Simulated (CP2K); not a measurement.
# HF/def2-SVPD run of CClF3 (SMILES FC(F)(F)Cl)

Aim: the energy change on altering one bond length of CClF3 at HF/def2-SVPD, from 2 runs. 

The calculation is run with CP2K 2026.2.

1 further run of the same task is left out (it didn't finish).

**What was measured.**

NIST CCCBDB quotes, for the gas: dipole moment 0.5 D.

The results are compared with them further down.

## Step 1: The molecule

CClF3: 5 atoms, total charge 0, spin state singlet. As SMILES, `FC(F)(F)Cl`. The shape is that of a PBE0-D4/def2-TZVP optimisation.

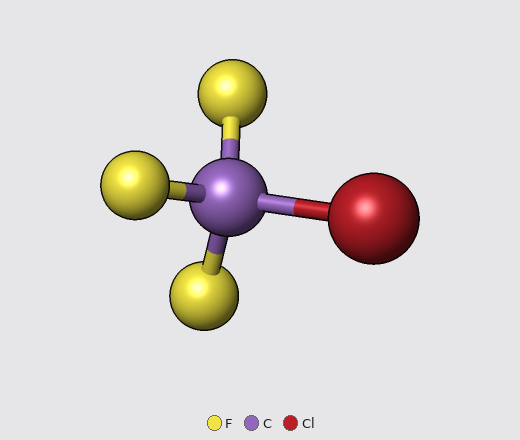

Viewed from a chosen angle; fluorine yellow, carbon purple, chlorine red.

## Step 2: The energy at HF/def2-SVPD

run.inp reads:

```
&GLOBAL
   PROJECT_NAME run
   RUN_TYPE ENERGY
   PRINT_LEVEL MEDIUM
&END GLOBAL
&FORCE_EVAL
   METHOD QS
   &DFT
      BASIS_SET_FILE_NAME ./def2_svpd.basis
      POTENTIAL_FILE_NAME POTENTIAL
      &QS
         METHOD GAPW
         EPS_DEFAULT 1.0E-10
      &END QS
      &MGRID
         CUTOFF 280
         REL_CUTOFF 50
         NGRIDS 4
      &END MGRID
      &POISSON
         PERIODIC NONE
         POISSON_SOLVER MULTIPOLE
      &END POISSON
      &SCF
         SCF_GUESS ATOMIC
         EPS_SCF 1.0E-07
         MAX_SCF 80
         ADDED_MOS 3
         &DIAGONALIZATION
            ALGORITHM STANDARD
         &END DIAGONALIZATION
         &MIXING
            METHOD DIRECT_P_MIXING
            ALPHA 0.4
         &END MIXING
      &END SCF
      &XC
         &XC_FUNCTIONAL NONE
         &END XC_FUNCTIONAL
         &HF
            FRACTION 1
            &SCREENING
               EPS_SCHWARZ 1.0E-10
            &END SCREENING
            &MEMORY
               MAX_MEMORY 1050
            &END MEMORY
         &END HF
      &END XC
      &PRINT
         &MOMENTS
            PERIODIC F
            REFERENCE COM
            MAX_MOMENT 1
         &END MOMENTS
         &MO ON
            ENERGIES T
            OCCUPATION_NUMBERS T
            NDIGITS 6
            &EACH
               QS_SCF 0
            &END EACH
            ADD_LAST NUMERIC
         &END MO
         &LOWDIN ON
         &END LOWDIN
         &HIRSHFELD OFF
         &END HIRSHFELD
      &END PRINT
   &END DFT
   &SUBSYS
      &CELL
         ABC 10.7 11.1 10.7
         PERIODIC NONE
      &END CELL
      &COORD
         F      0.213700     0.019100     1.326100
         C     -0.002200    -0.082500     0.026100
         F     -1.249600    -0.474600    -0.167100
         F      0.811700    -0.999000    -0.468500
         Cl     0.276300     1.463300    -0.758000
      &END COORD
      &TOPOLOGY
         &CENTER_COORDINATES
         &END CENTER_COORDINATES
      &END TOPOLOGY
      &KIND F
         BASIS_SET def2-SVPD
         POTENTIAL ALL
         LEBEDEV_GRID 194
         RADIAL_GRID 100
      &END KIND
      &KIND C
         BASIS_SET def2-SVPD
         POTENTIAL ALL
         LEBEDEV_GRID 194
         RADIAL_GRID 100
      &END KIND
      &KIND Cl
         BASIS_SET def2-SVPD
         POTENTIAL ALL
         LEBEDEV_GRID 194
         RADIAL_GRID 100
      &END KIND
   &END SUBSYS
&END FORCE_EVAL
```

On the command line:

```bash
$ OMP_NUM_THREADS=1 cp2k.psmp -i run.inp > run.out 2>&1
```

Standard output:

```text
CP2K| version string:                                       CP2K version 2026.2
[...]
 GLOBAL| Method name                                                        CP2K
[...]
 GLOBAL| Run type                                                         ENERGY
[...]
 DFT| Spin restricted Kohn-Sham (RKS) calculation                            RKS
 DFT| Multiplicity                                                             1
[...]
 DFT| Charge                                                                   0
[...]
 QS| Method:                                                                GAPW
[...]
 QS| Density cutoff [a.u.]:                                                140.0
[...]
 QS| Relative density cutoff [a.u.]:                                        25.0
[...]
                             - Atoms:                                          5
[...]
                             - Spherical basis functions:                    116
[...]
 Number of electrons:                                                         50
[...]
     1 P_Mix/Diag. 0.40E+00    4.7     0.59958567      -796.3320563334 -7.96E+02
[...]
    18 DIIS/Diag.  0.10E-06    0.6     0.00000010      -795.2890402128 -7.96E-13
  *** SCF run converged in    18 steps ***
[...]
  Overlap energy of the core charge distribution:               0.00000010599671
  Self energy of the core charge distribution:               -541.64534207015492
  Core Hamiltonian energy:                                   -287.01125924648932
  Hartree energy:                                              78.39961353502797
  Exchange-correlation energy:                                  0.00000000000000
  Hartree-Fock Exchange energy:                               -62.90665827475036
[...]
                     Mulliken Population Analysis
 #  Atom  Element  Kind  Atomic population                           Net charge
       1     F        1          9.541073                             -0.541073
       2     C        2          3.938593                              2.061407
       3     F        1          9.541140                             -0.541140
       4     F        1          9.541251                             -0.541251
       5     Cl       3         17.437943                             -0.437943
 # Total charge                             50.000000                  0.000000
[...]
  Dipole moment [Debye]
    X=  0.8435642E-01 Y=  0.4714548E+00 Z= -0.2366856E+00  Total=      0.5342338
 ENERGY| Total FORCE_EVAL ( QS ) energy [hartree]           -795.289040212768100
[...]
```

Wall time 16 s (1 thread of Arm Neoverse V2, shared host); peak memory 0.7 GiB.

## Step 3: The distorted shape at the same level

gas.inp reads:

```
&force_eval
  method QS
  &dft
    basis_set_file_name ./def2_svpd.basis
    potential_file_name POTENTIAL
    charge 0
    multiplicity 1
    &qs
      method GAPW
      eps_default 1.0E-10
    &end qs
    ! plane-wave cutoff in Ry
    &mgrid
      cutoff 280
      rel_cutoff 50
      ngrids 4
    &end mgrid
    ! isolated system
    &poisson
      periodic NONE
      poisson_solver MULTIPOLE
    &end poisson
    ! self-consistent field
    &scf
      scf_guess ATOMIC
      eps_scf 1.0E-06
      max_scf 40
      &ot ON
        minimizer CG
        preconditioner FULL_SINGLE_INVERSE
        linesearch 3PNT
      &end ot
      &outer_scf
        eps_scf 1.0E-06
        max_scf 10
      &end outer_scf
    &end scf
    &xc
      &xc_functional NONE
      &end xc_functional
      &hf
        fraction 1
        &screening
          eps_schwarz 1.0E-10
          screen_on_initial_p F
        &end screening
        &interaction_potential
          potential_type COULOMB
        &end interaction_potential
        &memory
          max_memory 1050
        &end memory
      &end hf
    &end xc
    &print
      &moments
        periodic F
        reference COM
        max_moment 1
      &end moments
      &mo_cubes
        nlumo 1
        nhomo -1
        write_cube F
      &end mo_cubes
      &lowdin ON
      &end lowdin
      &hirshfeld OFF
      &end hirshfeld
      &mo_molden ON
        ndigits 8
        nlumo 1
      &end mo_molden
    &end print
  &end dft
  ! atoms, cell and kinds
  &subsys
    ! box in angstrom
    &cell
      abc [angstrom] 10.7 12.3 11.3
      periodic NONE
    &end cell
    &coord
      F     -0.009092    -1.217498     1.953359
      C     -0.224992    -1.319098     0.653359
      F     -1.472392    -1.711198     0.460159
      F      0.588908    -2.235598     0.158759
      Cl     0.276300     1.463300    -0.758000
    &end coord
    &topology
      &center_coordinates
      &end center_coordinates
    &end topology
    &kind F
      basis_set def2-SVPD
      potential ALL
      lebedev_grid 194
      radial_grid 100
    &end kind
    &kind C
      basis_set def2-SVPD
      potential ALL
      lebedev_grid 194
      radial_grid 100
    &end kind
    &kind Cl
      basis_set def2-SVPD
      potential ALL
      lebedev_grid 194
      radial_grid 100
    &end kind
  &end subsys
&end force_eval

&global
  project gas
  run_type ENERGY
  print_level MEDIUM
&end global
```

On the command line:

```bash
$ OMP_NUM_THREADS=1 cp2k.psmp gas.inp > gas.out
```

Standard output:

```text
CP2K| version string:                                       CP2K version 2026.2
[...]
 GLOBAL| Method name                                                        CP2K
[...]
 GLOBAL| Run type                                                         ENERGY
[...]
 DFT| Spin restricted Kohn-Sham (RKS) calculation                            RKS
 DFT| Multiplicity                                                             1
[...]
 DFT| Charge                                                                   0
[...]
 QS| Method:                                                                GAPW
[...]
 QS| Density cutoff [a.u.]:                                                140.0
[...]
 QS| Relative density cutoff [a.u.]:                                        25.0
[...]
                             - Atoms:                                          5
[...]
                             - Spherical basis functions:                    116
[...]
 Number of electrons:                                                         50
[...]
     1 OT CG       0.64E-01    4.5     0.76620433      -783.3591412686 -7.83E+02
[...]
    11 OT CG       0.16E-02    0.6     0.00000089      -795.0986063617 -8.53E-12
  *** SCF run converged in    11 steps ***
[...]
  Overlap energy of the core charge distribution:               0.00000008400644
  Self energy of the core charge distribution:               -541.64534207015492
  Core Hamiltonian energy:                                   -287.72194768389033
  Hartree energy:                                              79.06451270316931
  Exchange-correlation energy:                                  0.00000000000000
  Hartree-Fock Exchange energy:                               -62.57243381981915
[...]
                     Mulliken Population Analysis
 #  Atom  Element  Kind  Atomic population                           Net charge
       1     F        1          9.470154                             -0.470154
       2     C        2          4.255228                              1.744772
       3     F        1          9.470342                             -0.470342
       4     F        1          9.470448                             -0.470448
       5     Cl       3         17.333828                             -0.333828
 # Total charge                             50.000000                 -0.000000
[...]
  Dipole moment [Debye]
    X= -0.6695979E+00 Y= -0.3696959E+01 Z=  0.1879365E+01  Total=      4.2009383
[...]
 HOMO - LUMO gap [eV] :    7.514123
 ENERGY| Total FORCE_EVAL ( QS ) energy [hartree]           -795.098606361702764
[...]
```

Wall time 6.9 min (1 thread of Arm Neoverse V2, shared host); peak memory 0.76 GiB.

## Step 4: Results

At HF/def2-SVPD:

```
                                                          quantity          value
                                         first shape: total energy  -795.28904 Eh
                                        first shape: dipole moment         0.53 D
                                          first shape: HOMO energy      -13.87 eV
                                          first shape: LUMO energy        2.51 eV
                                        first shape: HOMO–LUMO gap       16.38 eV
                                     distorted shape: total energy  -795.09861 Eh
                                    distorted shape: dipole moment         4.20 D
                                      distorted shape: HOMO energy      -11.01 eV
                                      distorted shape: LUMO energy       -3.50 eV
                                    distorted shape: HOMO–LUMO gap        7.51 eV
energy change with the C2–Cl5 bond stretched from 1.756 to 3.160 Å       5.182 eV
```

What this shows: One bond (distorted shape) is far stretched, which a spin-restricted single reference describes badly; a broken-symmetry solution may lie lower. With the C2–Cl5 bond stretched from 1.756 to 3.160 Å the energy rises by 5.18 eV (500 kJ/mol). The first shape isn't relaxed at this level, so the change isn't measured from a minimum. A restricted reference can't describe the breaking bond well at this length. The measured dipole moment is 0.50 D (NIST CCCBDB); the computed value is 0.03 D (7 %) too high.
